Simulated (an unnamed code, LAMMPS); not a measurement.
# Site preference of P in place of Si in amorphous Si0.85C0.15 (202 atoms): runs compared

Aim: make P in place of Si at several sites of amorphous Si0.85C0.15 (202 atoms), relax each, and compare their energies.

Computed with the unnamed code: Kohn-Sham DFT, LDA, PAW (set soft_2), plane waves.

**1. The cell as built**

The cell holds 202 atoms: 172 Si and 30 C. Cell: a = 15.022 Å, b = 15.022 Å, c = 15.022 Å, α = 90.0°, β = 90.0°, γ = 90.0°. 202 atoms (172 Si, 30 C) placed at random at 2.54 g/cm³, melted at 4500 K for 10 ps at fixed volume with the Tersoff potential (Tersoff, Phys. Rev. B 39, 5566 (1989)). Quenched from 4500 K to 300 K at 20 K/ps and fixed volume, held 5 ps, then minimised at fixed cell.

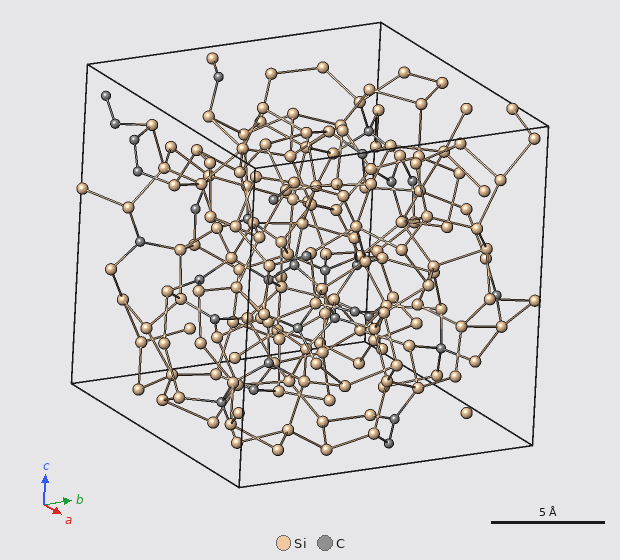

The cell as built. Bonds to atoms that aren't drawn are left out. Some periodic images of atoms are drawn too.

What the set-up can't give: The quench rate of 20 K/ps is many orders above laboratory rates, so the cell is likely richer in defects and strain than a real sample. The network of bonds at the start is that of the classical potential that made the cell, and needn't be the one that DFT or experiment would give. The Brillouin zone is sampled at Γ only, in a cell whose shortest periodic width is 15 Å.

**2. The reference run**

The reference is a single point at the end of the relaxation.

Every defect cell starts from the geometry of this run and is relaxed in the fixed cell.

Its input, with most atom lines left out:

```yaml
crystal:
  lattice:
    - [15.0216, 0.0, 0.0]
    - [0.0, 15.0216, 0.0]
    - [0.0, 0.0, 15.0216]
  atoms:
    - { symbol: Si, position: [0.37819, 0.08282, 0.40119] }
    - { symbol: Si, position: [0.11975, 0.97764, 0.01832] }
    - { symbol: Si, position: [0.96101, 0.63126, 0.54824] }
    - { symbol: Si, position: [0.32673, 0.52983, 0.02085] }
    - { symbol: Si, position: [0.06586, 0.67894, 0.27339] }
    - { symbol: Si, position: [0.8924, 0.11201, 0.5078] }
    - { symbol: Si, position: [0.15609, 0.65224, 0.70267] }
    [... atom lines 8 to 202 left out ...]
kpoints:
  mp_grid: { grid: [1, 1, 1] }
hamiltonian:
  xc: lda
scf:
  occupations: { method: gaussian, width: 0.05 }
output:
  forces: true
  stress: true
  populations: true
  dos:
    method: { smearing: { sigma: 0.08 } }
    de: 0.1
    projected: { site_lists: { C: [C], Si: [Si] } }
  eigenvalues: true
  write_density: true
  write_potential: true
  volumetric_format: npy
```

| Item | Value |
| --- | --- |
| free energy per atom | -554.0211 eV/atom |
| r.m.s. force component | 0.00397 eV/Å |
| pressure | -1.581 GPa |

Filled and empty levels are parted by 0.152 eV (at Γ alone); a local or semilocal functional tends to put such gaps too low. In a disordered cell it changes from sample to sample, and tail or defect levels can set it.

**3. The runs**

Each row is one run, on 4 threads of AMD EPYC 7B13 (Zen 3), shared host. The free energy is the program's total, comparable only between runs with the same functional, potentials and atoms.

```csv
run,atoms,outcome,"ionic steps, all passes",free energy (eV),time,host memory (GiB)
Single point at the start,202,converged,-,-111895.367,47 s,4.6
Relaxation,202,converged,65,-111912.253,32 min,4.6
Single point at the relaxed geometry,202,converged,-,-111912.253,79 s,4.7
"P on a site of Si, site Si157",202,converged,5,-112030.135,4.6 min,4.7
"P on a site of Si, site Si107",202,converged,15,-112030.625,13 min,4.7
"P on a site of Si, site Si121",202,converged,6,-112030.229,5.4 min,4.7
"P on a site of Si, site Si29",202,converged,6,-112029.620,5.4 min,4.7
"P on a site of Si, site Si143",202,converged,4,-112029.986,3.6 min,4.7
```

The surroundings of site Si107, the cheapest one, after relaxation, nearest first, numbered as they follow in the input and with coordinates relative to it.

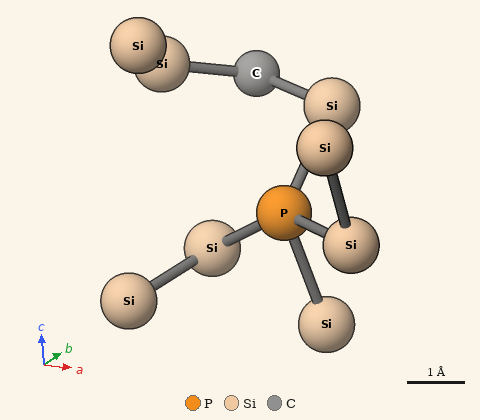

The atoms of the table, within 3.5 Å (arrows a, b, c point along x, y, z); some may hide others.

| atom | x | y | z | distance (Å) | bonds |
| --- | --- | --- | --- | --- | --- |
| P107 | 0.39 | 0.60 | -0.30 | 0.78 | 4 |
| Si123 | 2.40 | -0.44 | -0.28 | 2.46 | 4 |
| Si84 | -1.62 | 1.33 | -1.51 | 2.58 | 5 |
| Si58 | 0.43 | 2.40 | 1.08 | 2.66 | 4 |
| Si65 | -2.05 | -0.89 | -1.76 | 2.85 | 4 |
| Si33 | 0.73 | 1.19 | -2.59 | 2.94 | 5 |
| Si77 | -2.42 | 1.38 | 1.87 | 3.36 | 4 |
| C198 | -1.37 | 2.83 | 1.31 | 3.40 | 4 |
| Si161 | 2.55 | -1.32 | 1.90 | 3.45 | 4 |
| Si62 | -1.69 | -0.51 | 3.00 | 3.48 | 4 |

The column of bonds counts only the pairs Si-Si within 2.68 Å, Si-C within 2.27 Å, Si-P within 2.88 Å, C-C within 1.85 Å; other neighbours, such as metal atoms beside each other in a compound, aren't counted, and periodic images can show an atom twice.

**4. The sites compared**

All these cells hold the same atoms, so their energies can be compared with no chemical potential.

| site | neighbours | mean distance (Å) | atoms within 6 Å | energy over the best site (eV) | before relaxation (eV) | gain on relaxing (eV) |
| --- | --- | --- | --- | --- | --- | --- |
| Si107 | Si5 | 2.53 | 56 | 0.00 | 0.67 | 1.19 |
| Si121 | Si4 | 2.35 | 53 | 0.40 | 0.00 | 0.12 |
| Si157 | Si2C | 2.23 | 58 | 0.49 | 0.13 | 0.16 |
| Si143 | Si4 | 2.33 | 53 | 0.64 | 0.19 | 0.07 |
| Si29 | Si3C | 2.28 | 53 | 1.01 | 0.63 | 0.14 |

Neighbours are those of the relaxed host within 2.73 Å (Si-Si), 2.28 Å (Si-C); other pairs aren't counted.

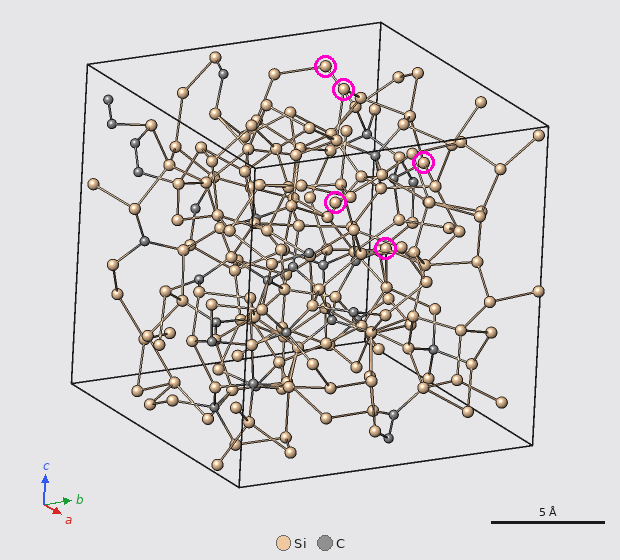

The relaxed cell with the tried sites ringed. Some periodic images of atoms are drawn too.

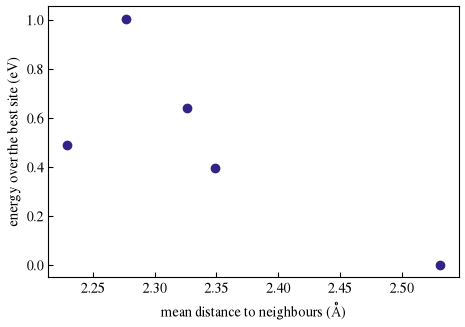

Site energy against the site's surroundings.

**5. What came out**

The cheapest site is Si107 (5 neighbours, Si5); the dearest, Si29 (4 neighbours, Si3C), costs 1.0 eV more. By coordination the energies over the best site are 0.49 eV with 3 neighbours, 0.40 to 1.01 eV with 4 neighbours and 0.00 eV with 5 neighbours. Relaxation changes the order: the best site before relaxing was Si121.

Caveats: Defects are neutral and interact with their images. In a disordered cell the relaxation can also rearrange atoms far from the site. Only 5 of the 172 Si sites were tried; unless symmetry makes the others alike to these, a cheaper one may exist. The change leaves an odd electron count, and these runs have no spin polarisation. The pressure of -1.6 GPa means that a free cell would contract at this level.

The DFT runs together took 66 min of wall time.

[Logs are printed without paths, hosts, clocks, repeated set-up lines and the standing remarks that a program may print on its own settings, such as how far it seeks lower states.]

[Hosts, paths, dates, database ids (printed as entryN), source tags and the programs' standing remarks are cut or masked in the printed files.]
